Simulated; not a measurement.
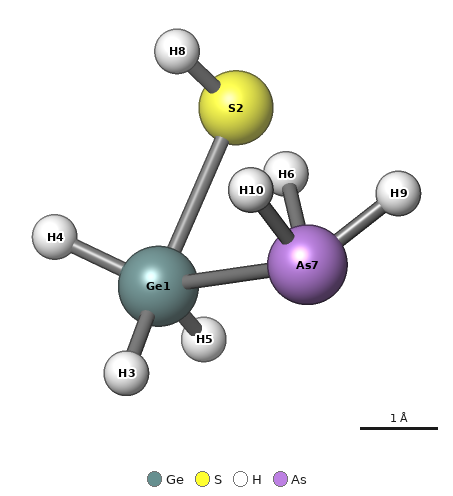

*The input geometry (ball-and-stick view, seen at a tilt; atoms are numbered from 1 in the order of the input). Sticks mark near contacts.*

Bond lengths as drawn: As–Ge 2.71 Å, As–H 1.50 to 1.76 Å, Ge–H 1.51 to 1.56 Å, Ge–S 2.70 Å and H–S 1.33 Å.

## GeAsH7S: geometry relaxation (part 1 of 2)

The run: geometry relaxation of GeAsH7S. Method and program: RKS PBE0-D4/def2-SVP.

The input holds or restrains some coordinates. Forces given for the steps count only the free coordinates. Figures and captions count atoms from 1; the log counts them from 0 in places.

The input:
```yaml
crystal:
  periodic: [false, false, false]
  atoms:
    - {symbol: Ge, position_ang: [-0.841800, -0.939300, 0.280300]}
    - {symbol: S, position_ang: [0.663100, 0.637600, 1.866100]}
    - {symbol: H, position_ang: [-1.352100, -1.669700, -0.999400]}
    - {symbol: H, position_ang: [-0.138600, -2.094200, 0.986900]}
    - {symbol: H, position_ang: [-2.080100, -0.444700, 0.982200]}
    - {symbol: H, position_ang: [0.416700, 0.979300, 0.082100]}
    - {symbol: As, position_ang: [-0.140100, 0.900800, -1.585300]}
    - {symbol: H, position_ang: [1.794300, 0.006500, 1.576700]}
    - {symbol: H, position_ang: [0.446900, 2.274000, -1.338400]}
    - {symbol: H, position_ang: [1.231800, 0.349700, -1.851200]}
basis:
  gaussian: {orbitals: def2-SVP}
hamiltonian: {xc: pbe0, dispersion: d4}
relax: {f_tol: 0.04, max_steps: 150, escape_saddle: false, constraints: [{distance: [0, 6]}, {distance: [1, 5]}, {distance: [0, 1]}, {distance: [5, 6]}]}
```

Run on 8 threads of Arm Neoverse V2, 23 GiB of memory available, shared host.

Command:
```bash
dft run in.yaml --threads 8 --pin off --events-out ev --progress --plain --max-ram 19148MiB
```

Output:
```
Functional definition: PBE0
  name "PBE0"
  cite "Adamo & Barone, J. Chem. Phys. 110, 6158 (1999) doi:10.1063/1.478522"
  cite "Perdew, Burke & Ernzerhof, Phys. Rev. Lett. 77, 3865 (1996) doi:10.1103/PhysRevLett.77.3865"
  parent pbe
  parameter a = 0.25
  parameter kappa = 0.804
  parameter beta = 0.06672455060314922
  exchange = (1 - a)*pbe_x(kappa = kappa, mu = beta*pi^2/3) + a*exact_x
  correlation = pbe_c(beta = beta)
1237 factors; integrals over basis functions are off by at most 4.6e-4 eV
mean field evaluation 1: about -128269.0411 eV, gradient 2.0e1 eV
mean field evaluation 2: about -128268.1475 eV, gradient 2.6e1 eV
mean field evaluation 4: about -128269.8221 eV, gradient 1.4e0 eV
mean field evaluation 8: about -128269.8359 eV, gradient 2.1e-2 eV
mean field evaluation 16: about -128269.8359 eV, gradient 3.1e-5 eV
mean field -128269.83585809 eV, -4713.8295233672 hartree, gradient 3.1e-5 eV, S^2 0.000000; 0 other end points of the search recorded, 0 dependent functions left out
the calculation of the forces begins
reference -128269.83588384 eV, -4713.8295243135 hartree; 44, 44 occupied and 73, 73 virtual orbitals, 1237 factors
relax step   1: F+E_penalty+E_count = -128270.05050846 eV  Δ(F+E_penalty+E_count) = +0.000e0 eV  max|allowed force component| = 5.726e-1 eV/Å  Δτ_max = 0.0000 Å  (27 SCF iters, accepted)
  distance Ge 0 - As 6 held at 2.712713 Å   reaction = -2.2825e-1 eV/Å
  distance S 1 - H 5 held at 1.833065 Å   reaction = +7.1912e-1 eV/Å
  distance Ge 0 - S 1 held at 2.695570 Å   reaction = +1.4607e-1 eV/Å
  distance H 5 - As 6 held at 1.759662 Å   reaction = -5.0168e-1 eV/Å
these checks for a lower state are left out or cut short: starts, cluster_reference, orbital_swaps, neighbouring_geometries, increment
1237 factors; integrals over basis functions are off by at most 4.9e-4 eV
mean field -128269.94699932 eV, -4713.8336077323 hartree, gradient 1.8e-5 eV, S^2 0.000000; 0 other end points of the search recorded, 0 dependent functions left out
[... from here on the field's lines of each further geometry are left out, up to the last ...]
relax step   2: F+E_penalty+E_count = -128270.16240945 eV  Δ(F+E_penalty+E_count) = -1.119e-1 eV  max|allowed force component| = 3.118e-1 eV/Å  Δτ_max = 0.1986 Å  (31 SCF iters, accepted)
relax step   3: F+E_penalty+E_count = -128270.19410621 eV  Δ(F+E_penalty+E_count) = -3.170e-2 eV  max|allowed force component| = 1.724e-1 eV/Å  Δτ_max = 0.0821 Å  (27 SCF iters, accepted)
relax step   4: F+E_penalty+E_count = -128270.20645919 eV  Δ(F+E_penalty+E_count) = -1.235e-2 eV  max|allowed force component| = 2.587e-1 eV/Å  Δτ_max = 0.1479 Å  (29 SCF iters, accepted)
relax step   5: F+E_penalty+E_count = -128270.22241018 eV  Δ(F+E_penalty+E_count) = -1.595e-2 eV  max|allowed force component| = 2.424e-1 eV/Å  Δτ_max = 0.0811 Å  (26 SCF iters, accepted)
relax step   6: F+E_penalty+E_count = -128270.25364059 eV  Δ(F+E_penalty+E_count) = -3.123e-2 eV  max|allowed force component| = 8.605e-2 eV/Å  Δτ_max = 0.2000 Å  (29 SCF iters, accepted)
relax step   7: F+E_penalty+E_count = -128270.26228843 eV  Δ(F+E_penalty+E_count) = -8.648e-3 eV  max|allowed force component| = 2.243e-1 eV/Å  Δτ_max = 0.2000 Å  (30 SCF iters, accepted)
relax step   8: F+E_penalty+E_count = -128270.27671171 eV  Δ(F+E_penalty+E_count) = -1.442e-2 eV  max|allowed force component| = 1.772e-1 eV/Å  Δτ_max = 0.0843 Å  (26 SCF iters, accepted)
relax step   9: F+E_penalty+E_count = -128270.29937828 eV  Δ(F+E_penalty+E_count) = -2.267e-2 eV  max|allowed force component| = 1.553e-1 eV/Å  Δτ_max = 0.1088 Å  (30 SCF iters, accepted)
relax step  10: F+E_penalty+E_count = -128270.34227628 eV  Δ(F+E_penalty+E_count) = -4.290e-2 eV  max|allowed force component| = 3.240e-1 eV/Å  Δτ_max = 0.1952 Å  (30 SCF iters, accepted)
relax step  11: F+E_penalty+E_count = -128270.37312294 eV  Δ(F+E_penalty+E_count) = -3.085e-2 eV  max|allowed force component| = 5.678e-1 eV/Å  Δτ_max = 0.1947 Å  (30 SCF iters, accepted)
relax step  12: F+E_penalty+E_count = -128270.39116455 eV  Δ(F+E_penalty+E_count) = -1.804e-2 eV  max|allowed force component| = 4.726e-1 eV/Å  Δτ_max = 0.1993 Å  (30 SCF iters, accepted)
relax step  13: F+E_penalty+E_count = -128270.41199311 eV  Δ(F+E_penalty+E_count) = -2.083e-2 eV  max|allowed force component| = 2.514e-1 eV/Å  Δτ_max = 0.1074 Å  (26 SCF iters, accepted)
relax step  14: F+E_penalty+E_count = -128270.41947431 eV  Δ(F+E_penalty+E_count) = -7.481e-3 eV  max|allowed force component| = 4.782e-2 eV/Å  Δτ_max = 0.0448 Å  (27 SCF iters, accepted)
relax step  15: F+E_penalty+E_count = -128270.41986409 eV  Δ(F+E_penalty+E_count) = -3.898e-4 eV  max|allowed force component| = 5.587e-2 eV/Å  Δτ_max = 0.0502 Å  (26 SCF iters, accepted)
the calculation of the forces begins
reference -128270.20680881 eV, -4713.8431555549 hartree; 44, 44 occupied and 73, 73 virtual orbitals, 1237 factors
relax step  16: F+E_penalty+E_count = -128270.42084230 eV  Δ(F+E_penalty+E_count) = -9.782e-4 eV  max|allowed force component| = 1.827e-2 eV/Å  Δτ_max = 0.0234 Å  (26 SCF iters, accepted)
```

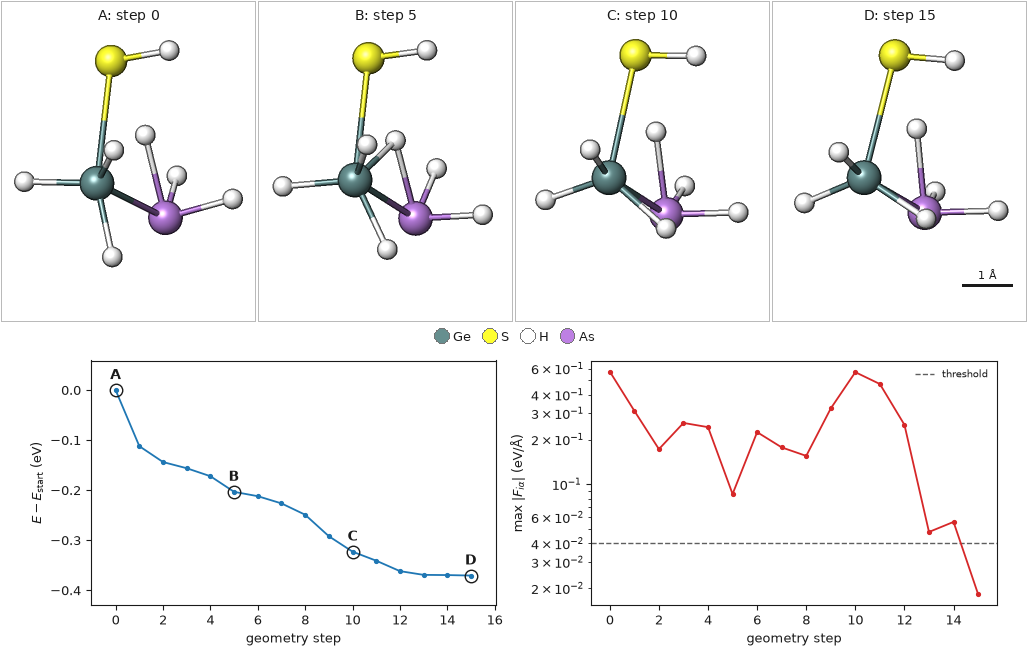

*Frames of the restrained relaxation (ball-and-stick view, seen at a tilt) above the curves, on which the letters mark them (the first geometry is step 0 here and step 1 in the log).*

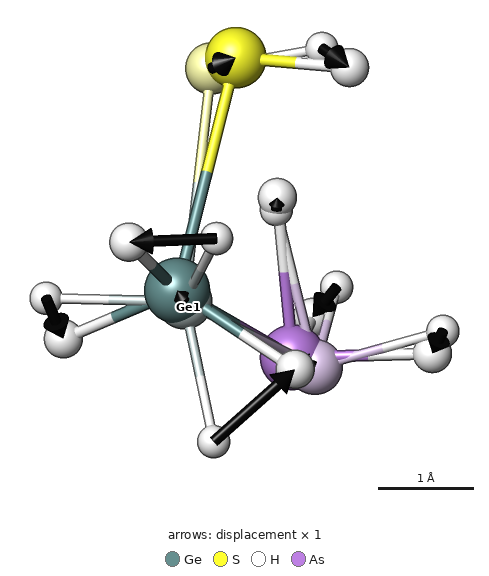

*Start (faint) and end (solid) with the displacements as black arrows, at true length (ball-and-stick view, seen at a tilt). The two geometries are laid on each other by the best rigid fit.*

The energy falls by 0.370 eV in 15 geometry steps. Largest force component: 0.57 eV/Å at the start, 0.018 eV/Å at the end. H3 moves most after the best rigid fit: 1.16 Å. Largest moves by element: H 1.16 Å, S 0.37 Å, As 0.26 Å, Ge 0.16 Å. Among the contacts that change: Ge1–H4 1.526 → 1.557 Å, Ge1–H3 1.559 → 1.532 Å, S2–H8 1.327 → 1.352 Å, As7–H10 1.502 → 1.523 Å. Among the angles that change: S2–Ge1–H3 160.0° → 111.9°, H4–Ge1–As7 135.5° → 171.7°, H5–Ge1–As7 108.1° → 80.3°. (Atoms are counted from 1 in the order of the input.)

```
  distance Ge 0 - As 6 held at 2.712713 Å   reaction = -1.7849e0 eV/Å
  distance S 1 - H 5 held at 1.833065 Å   reaction = -6.3312e-1 eV/Å
  distance Ge 0 - S 1 held at 2.695570 Å   reaction = +1.8348e0 eV/Å
  distance H 5 - As 6 held at 1.759662 Å   reaction = +8.0030e-1 eV/Å
1237 factors; integrals over basis functions are off by at most 3.6e-4 eV
mean field -128270.20678308 eV, -4713.8431546093 hartree, gradient 6.8e-5 eV, S^2 0.000000; 1 other end points of the search recorded, 0 dependent functions left out
the calculation of the forces begins
reference -128270.20680881 eV, -4713.8431555549 hartree; 44, 44 occupied and 73, 73 virtual orbitals, 1237 factors
Total energy: -128270.42086803 eV, -4713.8510220861 hartree
Atom 0 at    -0.826011    -0.992198     0.437545 Å, force     0.858027    -0.305390     2.178162 eV/Å
Atom 1 at     0.961268     0.421203     1.877695 Å, force    -1.055992    -1.153452    -0.394139 eV/Å
Atom 2 at    -0.195993    -1.593877    -0.822447 Å, force     0.004142    -0.004320    -0.003714 eV/Å
Atom 3 at    -0.900377    -2.147155     1.478789 Å, force     0.004237     0.004062    -0.002385 eV/Å
Atom 4 at    -2.163084    -0.256780     0.461162 Å, force     0.006135    -0.005729     0.000052 eV/Å
Atom 5 at     0.483879     0.963723     0.193088 Å, force    -0.525786     0.178142    -1.293729 eV/Å
Atom 6 at    -0.308917     0.956081    -1.377844 Å, force     0.698000     1.296134    -0.476279 eV/Å
Atom 7 at     1.959708    -0.292731     1.310560 Å, force     0.008984     0.001219     0.001798 eV/Å
Atom 8 at     0.005609     2.445168    -1.520165 Å, force    -0.001217    -0.012878    -0.001875 eV/Å
Atom 9 at     0.984018     0.496567    -2.038384 Å, force     0.003471     0.002212    -0.007891 eV/Å
Dipole moment:    -0.037281    -0.298414    -0.096673 e Å
```

Trajectory as extended XYZ (Å, eV, eV/Å), 16 frames, from step=1 to step=16:
```
10
Properties=species:S:1:pos:R:3:forces:R:3 step=1 energy=-128270.05051
Ge   -0.8418   -0.9393    0.2803    0.0615  -0.1904   0.3156
S     0.6631    0.6376    1.8661   -0.7175   0.4510  -0.6848
H    -1.3521   -1.6697   -0.9994    0.2128   0.2698  -0.3128
H    -0.1386   -2.0942    0.9869    0.2649  -0.1782   0.1732
H    -2.0801   -0.4447    0.9822   -0.3534   0.3107   0.2166
H     0.4167    0.9793    0.0821    0.0591  -0.3198   1.1120
As   -0.1401    0.9008   -1.5853   -0.3597   0.0053  -0.6781
H     1.7943    0.0065    1.5767    0.5726  -0.3471  -0.1599
H     0.4469    2.2740   -1.3384   -0.0375   0.2886   0.2093
H     1.2318    0.3497   -1.8512    0.2971  -0.2899  -0.1912
10
Properties=species:S:1:pos:R:3:forces:R:3 step=2 energy=-128270.16241
Ge   -0.8422   -0.9298    0.3172    0.1312  -0.1274   0.1593
S     0.6705    0.6673    1.8751   -0.4204   0.0665  -0.6226
H    -1.2425   -1.5292   -1.0871    0.1078   0.0060   0.3118
H    -0.0938   -2.0824    1.0151   -0.0313  -0.0192   0.0007
H    -2.0941   -0.3857    1.0028   -0.0563   0.0293  -0.0335
H     0.3490    0.8922    0.0845    0.1002  -0.3272   0.8653
As   -0.1466    0.8551   -1.6035   -0.1750   0.5160  -0.5773
H     1.7850   -0.0200    1.5761    0.1901  -0.1035  -0.0600
H     0.3881    2.2513   -1.2731    0.0856  -0.0081  -0.0489
H     1.2268    0.2813   -1.9071    0.0679  -0.0325   0.0053
10
Properties=species:S:1:pos:R:3:forces:R:3 step=3 energy=-128270.19411
Ge   -0.8294   -0.9209    0.3172    0.0622  -0.1035   0.4088
S     0.6755    0.6785    1.8803   -0.2500  -0.1358  -0.5890
H    -1.2104   -1.5273   -1.0777    0.0834   0.0052   0.1393
H    -0.0897   -2.0772    1.0203   -0.0314   0.0053   0.0252
H    -2.0885   -0.3617    0.9862    0.0070  -0.0215  -0.0629
H     0.3139    0.8182    0.0887    0.1074  -0.1806   0.7258
As   -0.1622    0.8738   -1.6044   -0.0681   0.4899  -0.6458
H     1.7837   -0.0322    1.5788    0.0375   0.0136   0.0018
H     0.3972    2.2631   -1.2796    0.0659  -0.0596   0.0005
H     1.2100    0.2856   -1.9097   -0.0140  -0.0131  -0.0037
```

Cost: the PBE0-D4/def2-SVP run behind this (10 atoms in its input) took 20 s of wall time on 8 threads of Arm Neoverse V2. The machine was shared with other jobs. The program was a development build.
